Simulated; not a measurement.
# AlP₂H (triplet): PBE, revPBE, r2SCAN, PBE0, B3LYP over vertical spin and charge gaps and displaced geometries, cc-pVDZ

Aim: run AlP₂H (triplet) with these functionals over vertical spin and charge gaps and displaced geometries, and hold them against the top wave-function level at the same points.

The runs use an electronic-structure code, Gaussian basis; cc-pVDZ, all electrons in the functionals.

To be run: PBE, revPBE, r2SCAN, PBE0, B3LYP, at charge 0, triplet; charge 0, singlet; charge 0, quintet; charge 1, doublet; charge 1, quartet; displaced geometry v1; displaced geometry v2 (not every functional at every point).

28 further runs of the same task are left out: 4 for a known fault of the program, 7 that didn't finish, 17 set aside as unsound or not needed.

### 1 The system

The geometry is a PBE0/def2-TZVP stationary point (not a proven minimum).

4 atoms, charge 0, spin multiplicity 3.

Atoms are counted from 1 here; the program's logs count them from 0.

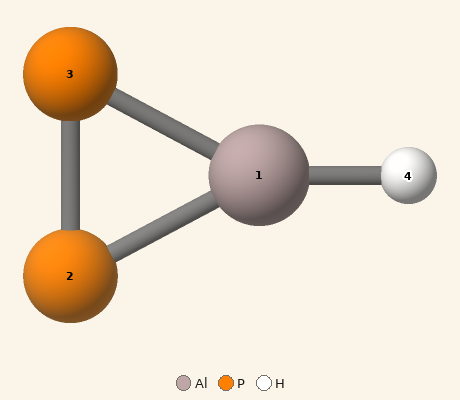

The structure; aluminium light grey, phosphorus orange, hydrogen white; atoms are numbered from 1 in the order of the file.

No dispersion term is added. B3LYP takes the VWN-RPA correlation.

The geometry shown and the zero of energy belong to the point charge 0, triplet. The yardstick, UCCSDT(Q), and other wave-function levels (R restricted, U unrestricted, valence and pair active spaces) come from earlier runs.

### 2 PBE, charge 0, triplet

in.yaml reads:

```yaml
crystal:
  periodic: [false, false, false]
  atoms:
    - {symbol: Al, position_ang: [0.000000, 0.000000, 1.352626]}
    - {symbol: P, position_ang: [0.000000, 1.064756, -0.636684]}
    - {symbol: P, position_ang: [0.000000, -1.064755, -0.636684]}
    - {symbol: H, position_ang: [0.000000, 0.000000, 2.921863]}
basis:
  gaussian: {orbitals: cc-pVDZ}
magnetization: {spin_polarized: true, initial_magnetization: 2}
hamiltonian: {xc: {name: PBE}}
output: {orbitals: {seedname: orbitals}}
```

Command:

```
$ dft run in.yaml --threads 1 --pin off --events-out ev --progress --plain --max-ram 2393MiB
```

The log of the run, shortened:

```text
Functional definition: PBE
  name "PBE"
  cite "Perdew, Burke & Ernzerhof, Phys. Rev. Lett. 77, 3865 (1996) doi:10.1103/PhysRevLett.77.3865"
  parent pbe
[...]
608 factors; integrals over basis functions are off by at most 1.3e-3 eV
[...]
mean field -25177.03008194 eV, -925.2387899073 hartree, gradient 1.8e-5 eV, S^2 2.008501; 3 other end points of the search recorded, 0 dependent functions left out
reference -25177.03011753 eV, -925.2387912155 hartree; 23, 21 occupied and 36, 38 virtual orbitals, 608 factors
Total energy: -25177.03011753 eV, -925.2387912155 hartree
```

It took 3.2 s on 1 thread of Arm Neoverse V2, shared host.

From the report: ⟨S²⟩ of the determinant 2.009 (pure triplet: 2.00).

### 3 PBE, charge 0, singlet

Edit in.yaml of step 2 so:

```diff
@@ -9,3 +9,3 @@
   gaussian: {orbitals: cc-pVDZ}
-magnetization: {spin_polarized: true, initial_magnetization: 2}
+magnetization: {spin_polarized: true, initial_magnetization: 0}
 hamiltonian: {xc: {name: PBE}}
```

Launched as before.

The log of the run, shortened:

```text
Functional definition: PBE
  name "PBE"
  cite "Perdew, Burke & Ernzerhof, Phys. Rev. Lett. 77, 3865 (1996) doi:10.1103/PhysRevLett.77.3865"
  parent pbe
[...]
608 factors; integrals over basis functions are off by at most 1.3e-3 eV
[...]
mean field -25178.00949444 eV, -925.2747826529 hartree, gradient 6.9e-6 eV, S^2 0.000000; 4 other end points of the search recorded, 0 dependent functions left out
reference -25178.00952949 eV, -925.2747839409 hartree; 22, 22 occupied and 37, 37 virtual orbitals, 608 factors
Total energy: -25178.00952949 eV, -925.2747839409 hartree
```

Wall time 3.5 s (1 thread of Arm Neoverse V2, shared host).

From the report: ⟨S²⟩ of the determinant 0.000 (pure singlet: 0.00).

From charge 0, triplet: -22.6 kcal/mol.

### 4 PBE, charge 0, quintet

Edit in.yaml of step 3 so:

```diff
@@ -9,3 +9,3 @@
   gaussian: {orbitals: cc-pVDZ}
-magnetization: {spin_polarized: true, initial_magnetization: 0}
+magnetization: {spin_polarized: true, initial_magnetization: 4}
 hamiltonian: {xc: {name: PBE}}
```

The command is unchanged.

The log of the run, shortened:

```text
Functional definition: PBE
  name "PBE"
  cite "Perdew, Burke & Ernzerhof, Phys. Rev. Lett. 77, 3865 (1996) doi:10.1103/PhysRevLett.77.3865"
  parent pbe
[...]
608 factors; integrals over basis functions are off by at most 1.3e-3 eV
[...]
mean field -25173.23748521 eV, -925.0994145484 hartree, gradient 6.7e-6 eV, S^2 6.012970; 13 other end points of the search recorded, 0 dependent functions left out
reference -25173.23752248 eV, -925.0994159178 hartree; 24, 20 occupied and 35, 39 virtual orbitals, 608 factors
Total energy: -25173.23752248 eV, -925.0994159178 hartree
```

Run time: 12 s. Hardware: 1 thread of Arm Neoverse V2, shared host.

From the report: ⟨S²⟩ of the determinant 6.013 (pure quintet: 6.00).

From charge 0, triplet: +87.5 kcal/mol.

### 5 PBE, charge 1, doublet

Edit in.yaml of step 4 so:

```diff
@@ -9,3 +9,4 @@
   gaussian: {orbitals: cc-pVDZ}
-magnetization: {spin_polarized: true, initial_magnetization: 4}
+total_charge: 1
+magnetization: {spin_polarized: true, initial_magnetization: 1}
 hamiltonian: {xc: {name: PBE}}
```

Same command.

The log of the run, shortened:

```text
Functional definition: PBE
  name "PBE"
  cite "Perdew, Burke & Ernzerhof, Phys. Rev. Lett. 77, 3865 (1996) doi:10.1103/PhysRevLett.77.3865"
  parent pbe
[...]
608 factors; integrals over basis functions are off by at most 1.3e-3 eV
[...]
mean field -25170.16240106 eV, -924.9864072901 hartree, gradient 1.1e-5 eV, S^2 0.753288; 0 other end points of the search recorded, 0 dependent functions left out
reference -25170.16243619 eV, -924.9864085811 hartree; 22, 21 occupied and 37, 38 virtual orbitals, 608 factors
Total energy: -25170.16243619 eV, -924.9864085811 hartree
```

Wall time 1.8 s (1 thread of Arm Neoverse V2, shared host).

From the report: ⟨S²⟩ of the determinant 0.753 (pure doublet: 0.75).

From charge 0, triplet: +158.4 kcal/mol.

### 6 PBE, charge 1, quartet

Edit in.yaml of step 5 so:

```diff
@@ -10,3 +10,3 @@
 total_charge: 1
-magnetization: {spin_polarized: true, initial_magnetization: 1}
+magnetization: {spin_polarized: true, initial_magnetization: 3}
 hamiltonian: {xc: {name: PBE}}
```

Launched as before.

The log of the run, shortened:

```text
Functional definition: PBE
  name "PBE"
  cite "Perdew, Burke & Ernzerhof, Phys. Rev. Lett. 77, 3865 (1996) doi:10.1103/PhysRevLett.77.3865"
  parent pbe
[...]
608 factors; integrals over basis functions are off by at most 1.3e-3 eV
[...]
mean field -25167.73773968 eV, -924.8973026280 hartree, gradient 3.5e-6 eV, S^2 3.757005; 8 other end points of the search recorded, 0 dependent functions left out
reference -25167.73777700 eV, -924.8973039995 hartree; 23, 20 occupied and 36, 39 virtual orbitals, 608 factors
Total energy: -25167.73777700 eV, -924.8973039995 hartree
```

Wall time 8 s (1 thread of Arm Neoverse V2, shared host).

From the report: ⟨S²⟩ of the determinant 3.757 (pure quartet: 3.75).

From charge 0, triplet: +214.3 kcal/mol.

### 7 PBE, displaced geometry v1

in.yaml reads:

```yaml
crystal:
  periodic: [false, false, false]
  atoms:
    - {symbol: Al, position_ang: [-0.015321, -0.009086, 1.375252]}
    - {symbol: P, position_ang: [-0.016154, 1.039525, -0.625212]}
    - {symbol: P, position_ang: [0.031810, -1.030676, -0.667823]}
    - {symbol: H, position_ang: [-0.070967, -0.028731, 2.920526]}
basis:
  gaussian: {orbitals: cc-pVDZ}
magnetization: {spin_polarized: true, initial_magnetization: 2}
hamiltonian: {xc: {name: PBE}}
output: {orbitals: {seedname: orbitals}}
```

Launched as before.

The log of the run, shortened:

```text
Functional definition: PBE
  name "PBE"
  cite "Perdew, Burke & Ernzerhof, Phys. Rev. Lett. 77, 3865 (1996) doi:10.1103/PhysRevLett.77.3865"
  parent pbe
[...]
608 factors; integrals over basis functions are off by at most 1.2e-3 eV
[...]
mean field -25176.94312843 eV, -925.2355944248 hartree, gradient 5.4e-5 eV, S^2 2.007926; 2 other end points of the search recorded, 0 dependent functions left out
reference -25176.94316405 eV, -925.2355957339 hartree; 23, 21 occupied and 36, 38 virtual orbitals, 608 factors
Total energy: -25176.94316405 eV, -925.2355957339 hartree
```

Wall time 2.3 s (1 thread of Arm Neoverse V2, shared host).

From the report: ⟨S²⟩ of the determinant 2.008 (pure triplet: 2.00).

From charge 0, triplet: +2.0 kcal/mol.

### 8 PBE, displaced geometry v2

in.yaml reads:

```yaml
crystal:
  periodic: [false, false, false]
  atoms:
    - {symbol: Al, position_ang: [0.087233, 0.006289, 1.347215]}
    - {symbol: P, position_ang: [-0.077641, 1.079417, -0.630502]}
    - {symbol: P, position_ang: [-0.001020, -1.082518, -0.638680]}
    - {symbol: H, position_ang: [0.082088, -0.073029, 2.938080]}
basis:
  gaussian: {orbitals: cc-pVDZ}
magnetization: {spin_polarized: true, initial_magnetization: 2}
hamiltonian: {xc: {name: PBE}}
output: {orbitals: {seedname: orbitals}}
```

Launched as before.

The log of the run, shortened:

```text
Functional definition: PBE
  name "PBE"
  cite "Perdew, Burke & Ernzerhof, Phys. Rev. Lett. 77, 3865 (1996) doi:10.1103/PhysRevLett.77.3865"
  parent pbe
[...]
608 factors; integrals over basis functions are off by at most 1.3e-3 eV
[...]
mean field -25177.05395245 eV, -925.2396671325 hartree, gradient 2.6e-5 eV, S^2 2.008990; 1 other end points of the search recorded, 0 dependent functions left out
reference -25177.05398818 eV, -925.2396684456 hartree; 23, 21 occupied and 36, 38 virtual orbitals, 608 factors
Total energy: -25177.05398818 eV, -925.2396684456 hartree
```

Wall time 2 s (1 thread of Arm Neoverse V2, shared host).

From the report: ⟨S²⟩ of the determinant 2.009 (pure triplet: 2.00).

From charge 0, triplet: -0.6 kcal/mol.

### 9 revPBE, charge 0, triplet

in.yaml reads:

```yaml
crystal:
  periodic: [false, false, false]
  atoms:
    - {symbol: Al, position_ang: [0.000000, 0.000000, 1.352626]}
    - {symbol: P, position_ang: [0.000000, 1.064756, -0.636684]}
    - {symbol: P, position_ang: [0.000000, -1.064755, -0.636684]}
    - {symbol: H, position_ang: [0.000000, 0.000000, 2.921863]}
basis:
  gaussian: {orbitals: cc-pVDZ}
magnetization: {spin_polarized: true, initial_magnetization: 2}
hamiltonian: {xc: {name: revPBE}}
```

Same command.

The log of the run, shortened:

```text
Functional definition: revPBE
  name "revPBE"
  cite "Zhang & Yang, Phys. Rev. Lett. 80, 890 (1998) doi:10.1103/PhysRevLett.80.890"
  cite "Perdew, Burke & Ernzerhof, Phys. Rev. Lett. 77, 3865 (1996) doi:10.1103/PhysRevLett.77.3865"
[...]
608 factors; integrals over basis functions are off by at most 1.3e-3 eV
[...]
mean field -25184.45627627 eV, -925.5116975152 hartree, gradient 2.5e-5 eV, S^2 2.009211; 3 other end points of the search recorded, 0 dependent functions left out
reference -25184.45632063 eV, -925.5116991457 hartree; 23, 21 occupied and 36, 38 virtual orbitals, 608 factors
Total energy: -25184.45632063 eV, -925.5116991457 hartree
```

It took 3.3 s on 1 thread of Arm Neoverse V2, shared host.

From the report: ⟨S²⟩ of the determinant 2.009 (pure triplet: 2.00).

### 10 revPBE, charge 0, quintet

Edit in.yaml of step 9 so:

```diff
@@ -9,3 +9,3 @@
   gaussian: {orbitals: cc-pVDZ}
-magnetization: {spin_polarized: true, initial_magnetization: 2}
+magnetization: {spin_polarized: true, initial_magnetization: 4}
 hamiltonian: {xc: {name: revPBE}}
```

Launched as before.

The log of the run, shortened:

```text
Functional definition: revPBE
  name "revPBE"
  cite "Zhang & Yang, Phys. Rev. Lett. 80, 890 (1998) doi:10.1103/PhysRevLett.80.890"
  cite "Perdew, Burke & Ernzerhof, Phys. Rev. Lett. 77, 3865 (1996) doi:10.1103/PhysRevLett.77.3865"
[...]
608 factors; integrals over basis functions are off by at most 1.3e-3 eV
[...]
mean field -25180.69935239 eV, -925.3736331092 hartree, gradient 8.8e-6 eV, S^2 6.015028; 11 other end points of the search recorded, 0 dependent functions left out
reference -25180.69939873 eV, -925.3736348124 hartree; 24, 20 occupied and 35, 39 virtual orbitals, 608 factors
Total energy: -25180.69939873 eV, -925.3736348124 hartree
```

Run time: 12 s. Hardware: 1 thread of Arm Neoverse V2, shared host.

From the report: ⟨S²⟩ of the determinant 6.015 (pure quintet: 6.00).

From charge 0, triplet: +86.6 kcal/mol.

### 11 r2SCAN, charge 0, triplet

Edit in.yaml of step 10 so:

```diff
@@ -9,3 +9,4 @@
   gaussian: {orbitals: cc-pVDZ}
-magnetization: {spin_polarized: true, initial_magnetization: 4}
-hamiltonian: {xc: {name: revPBE}}
+magnetization: {spin_polarized: true, initial_magnetization: 2}
+hamiltonian: {xc: {name: r2SCAN}}
+output: {forces: true}
```

Same command.

The log of the run:

```text
Functional definition: r2SCAN
  name "r2SCAN"
  cite "Furness, Kaplan, Ning, Perdew & Sun, J. Phys. Chem. Lett. 11, 8208 (2020) doi:10.1021/acs.jpclett.0c02405"
  cite "Furness, Kaplan, Ning, Perdew & Sun, J. Phys. Chem. Lett. 11, 9248 (2020) doi:10.1021/acs.jpclett.0c03077"
  parent r2scan
  parameter k0 = 0.174
  parameter k1 = 0.065
  parameter a1 = 4.9479
  exchange = r2scan_x(k0 = k0, k1 = k1, a1 = a1)
  correlation = r2scan_c
608 factors; integrals over basis functions are off by at most 1.3e-3 eV
mean field evaluation 1: about -25185.8598 eV, gradient 1.3e1 eV
mean field evaluation 2: about -25185.0689 eV, gradient 1.6e1 eV
mean field evaluation 4: about -25187.1982 eV, gradient 1.0e0 eV
mean field evaluation 8: about -25187.2033 eV, gradient 1.5e-2 eV
mean field evaluation 16: about -25187.2033 eV, gradient 9.0e-5 eV
mean field -25187.20329511 eV, -925.6126485957 hartree, gradient 8.0e-5 eV, S^2 2.019192; 0 other end points of the search recorded, 0 dependent functions left out
the calculation of the forces begins
reference -25187.20330769 eV, -925.6126490582 hartree; 23, 21 occupied and 36, 38 virtual orbitals, 608 factors
Total energy: -25187.20330769 eV, -925.6126490582 hartree
Atom 0 at     0.000000     0.000000     1.352626 Å, force     0.000000    -0.000000     0.374998 eV/Å
Atom 1 at     0.000000     1.064756    -0.636684 Å, force    -0.000000     0.767926    -0.230216 eV/Å
Atom 2 at     0.000000    -1.064755    -0.636684 Å, force    -0.000000    -0.767926    -0.230216 eV/Å
Atom 3 at     0.000000     0.000000     2.921863 Å, force     0.000000     0.000000     0.085434 eV/Å
Dipole moment:    -0.000000    -0.000000     0.498879 e Å
```

Wall time 5.5 s (1 thread of Arm Neoverse V2, shared host).

From the report: ⟨S²⟩ of the determinant 2.019 (pure triplet: 2.00).

### 12 r2SCAN, charge 0, singlet

Edit in.yaml of step 11 so:

```diff
@@ -9,4 +9,3 @@
   gaussian: {orbitals: cc-pVDZ}
-magnetization: {spin_polarized: true, initial_magnetization: 2}
+magnetization: {spin_polarized: true, initial_magnetization: 0}
 hamiltonian: {xc: {name: r2SCAN}}
-output: {forces: true}
```

Same command.

The log of the run, shortened:

```text
Functional definition: r2SCAN
  name "r2SCAN"
  cite "Furness, Kaplan, Ning, Perdew & Sun, J. Phys. Chem. Lett. 11, 8208 (2020) doi:10.1021/acs.jpclett.0c02405"
  cite "Furness, Kaplan, Ning, Perdew & Sun, J. Phys. Chem. Lett. 11, 9248 (2020) doi:10.1021/acs.jpclett.0c03077"
  parent r2scan
[...]
608 factors; integrals over basis functions are off by at most 1.3e-3 eV
[...]
mean field -25188.05772016 eV, -925.6440481372 hartree, gradient 1.2e-5 eV, S^2 0.000000; 5 other end points of the search recorded, 0 dependent functions left out
reference -25188.05773271 eV, -925.6440485984 hartree; 22, 22 occupied and 37, 37 virtual orbitals, 608 factors
Total energy: -25188.05773271 eV, -925.6440485984 hartree
```

Run time: 9 s. Hardware: 1 thread of Arm Neoverse V2, shared host.

From the report: ⟨S²⟩ of the determinant 0.000 (pure singlet: 0.00).

From charge 0, triplet: -19.7 kcal/mol.

### 13 r2SCAN, charge 0, quintet

Edit in.yaml of step 12 so:

```diff
@@ -9,3 +9,4 @@
   gaussian: {orbitals: cc-pVDZ}
-magnetization: {spin_polarized: true, initial_magnetization: 0}
+magnetization: {spin_polarized: true, initial_magnetization: 4}
 hamiltonian: {xc: {name: r2SCAN}}
+output: {forces: true}
```

Same command.

The log of the run:

```text
Functional definition: r2SCAN
  name "r2SCAN"
  cite "Furness, Kaplan, Ning, Perdew & Sun, J. Phys. Chem. Lett. 11, 8208 (2020) doi:10.1021/acs.jpclett.0c02405"
  cite "Furness, Kaplan, Ning, Perdew & Sun, J. Phys. Chem. Lett. 11, 9248 (2020) doi:10.1021/acs.jpclett.0c03077"
  parent r2scan
  parameter k0 = 0.174
  parameter k1 = 0.065
  parameter a1 = 4.9479
  exchange = r2scan_x(k0 = k0, k1 = k1, a1 = a1)
  correlation = r2scan_c
608 factors; integrals over basis functions are off by at most 1.3e-3 eV
mean field evaluation 1: about -25182.7304 eV, gradient 8.5e0 eV
mean field evaluation 2: about -25183.0679 eV, gradient 6.6e0 eV
mean field evaluation 4: about -25183.4987 eV, gradient 6.6e-1 eV
mean field evaluation 8: about -25183.4991 eV, gradient 2.2e-2 eV
mean field evaluation 16: about -25183.4991 eV, gradient 6.5e-5 eV
mean field evaluation 32: about -25182.8027 eV, gradient 3.1e-2 eV
mean field evaluation 64: about -25182.3199 eV, gradient 4.5e-1 eV
mean field -25183.49912756 eV, -925.4765229491 hartree, gradient 3.0e-6 eV, S^2 6.027705; 13 other end points of the search recorded, 0 dependent functions left out
the calculation of the forces begins
reference -25183.49914036 eV, -925.4765234194 hartree; 24, 20 occupied and 35, 39 virtual orbitals, 608 factors
Total energy: -25183.49914036 eV, -925.4765234194 hartree
Atom 0 at     0.000000     0.000000     1.352626 Å, force     0.000000    -0.000000     3.787471 eV/Å
Atom 1 at     0.000000     1.064756    -0.636684 Å, force    -0.000000     2.565219    -1.889165 eV/Å
Atom 2 at     0.000000    -1.064755    -0.636684 Å, force    -0.000000    -2.565219    -1.889165 eV/Å
Atom 3 at     0.000000     0.000000     2.921863 Å, force    -0.000000    -0.000000    -0.009141 eV/Å
Dipole moment:    -0.000000     0.000000    -0.345910 e Å
```

Run time: 27 s. Hardware: 1 thread of Arm Neoverse V2, shared host.

From the report: ⟨S²⟩ of the determinant 6.028 (pure quintet: 6.00).

From charge 0, triplet: +85.4 kcal/mol.

### 14 r2SCAN, charge 1, doublet

Edit in.yaml of step 13 so:

```diff
@@ -9,4 +9,4 @@
   gaussian: {orbitals: cc-pVDZ}
-magnetization: {spin_polarized: true, initial_magnetization: 4}
+total_charge: 1
+magnetization: {spin_polarized: true, initial_magnetization: 1}
 hamiltonian: {xc: {name: r2SCAN}}
-output: {forces: true}
```

Launched as before.

The log of the run, shortened:

```text
Functional definition: r2SCAN
  name "r2SCAN"
  cite "Furness, Kaplan, Ning, Perdew & Sun, J. Phys. Chem. Lett. 11, 8208 (2020) doi:10.1021/acs.jpclett.0c02405"
  cite "Furness, Kaplan, Ning, Perdew & Sun, J. Phys. Chem. Lett. 11, 9248 (2020) doi:10.1021/acs.jpclett.0c03077"
  parent r2scan
[...]
608 factors; integrals over basis functions are off by at most 1.3e-3 eV
[...]
mean field -25180.14141459 eV, -925.3531292733 hartree, gradient 3.9e-5 eV, S^2 0.756601; 1 other end points of the search recorded, 0 dependent functions left out
reference -25180.14142723 eV, -925.3531297380 hartree; 22, 21 occupied and 37, 38 virtual orbitals, 608 factors
Total energy: -25180.14142723 eV, -925.3531297380 hartree
```

It took 5.5 s on 1 thread of Arm Neoverse V2, shared host.

From the report: ⟨S²⟩ of the determinant 0.757 (pure doublet: 0.75).

From charge 0, triplet: +162.9 kcal/mol.

### 15 r2SCAN, charge 1, quartet

Edit in.yaml of step 14 so:

```diff
@@ -10,3 +10,4 @@
 total_charge: 1
-magnetization: {spin_polarized: true, initial_magnetization: 1}
+magnetization: {spin_polarized: true, initial_magnetization: 3}
 hamiltonian: {xc: {name: r2SCAN}}
+output: {forces: true}
```

The command is unchanged.

The log of the run:

```text
Functional definition: r2SCAN
  name "r2SCAN"
  cite "Furness, Kaplan, Ning, Perdew & Sun, J. Phys. Chem. Lett. 11, 8208 (2020) doi:10.1021/acs.jpclett.0c02405"
  cite "Furness, Kaplan, Ning, Perdew & Sun, J. Phys. Chem. Lett. 11, 9248 (2020) doi:10.1021/acs.jpclett.0c03077"
  parent r2scan
  parameter k0 = 0.174
  parameter k1 = 0.065
  parameter a1 = 4.9479
  exchange = r2scan_x(k0 = k0, k1 = k1, a1 = a1)
  correlation = r2scan_c
608 factors; integrals over basis functions are off by at most 1.3e-3 eV
mean field evaluation 1: about -25175.0296 eV, gradient 1.8e1 eV
mean field evaluation 2: about -25174.1179 eV, gradient 2.1e1 eV
mean field evaluation 4: about -25177.5829 eV, gradient 1.7e0 eV
mean field evaluation 8: about -25177.6093 eV, gradient 6.5e-2 eV
mean field evaluation 16: about -25177.6094 eV, gradient 4.6e-4 eV
mean field evaluation 32: about -25175.0296 eV, gradient 1.8e1 eV
mean field evaluation 64: about -25177.2160 eV, gradient 6.0e0 eV
mean field -25177.90216581 eV, -925.2708383986 hartree, gradient 8.8e-6 eV, S^2 3.764181; 5 other end points of the search recorded, 0 dependent functions left out
the calculation of the forces begins
reference -25177.90217870 eV, -925.2708388721 hartree; 23, 20 occupied and 36, 39 virtual orbitals, 608 factors
Total energy: -25177.90217870 eV, -925.2708388721 hartree
Atom 0 at     0.000000     0.000000     1.352626 Å, force     0.000000    -0.000000     2.730756 eV/Å
Atom 1 at     0.000000     1.064756    -0.636684 Å, force    -0.000000     3.197190    -1.302912 eV/Å
Atom 2 at     0.000000    -1.064755    -0.636684 Å, force     0.000000    -3.197190    -1.302912 eV/Å
Atom 3 at     0.000000     0.000000     2.921863 Å, force    -0.000000    -0.000000    -0.124933 eV/Å
Dipole moment:    -0.000000     0.000000     0.480422 e Å
```

It took 18 s on 1 thread of Arm Neoverse V2, shared host.

From the report: ⟨S²⟩ of the determinant 3.764 (pure quartet: 3.75).

From charge 0, triplet: +214.5 kcal/mol.

[end of part 1 of 3]
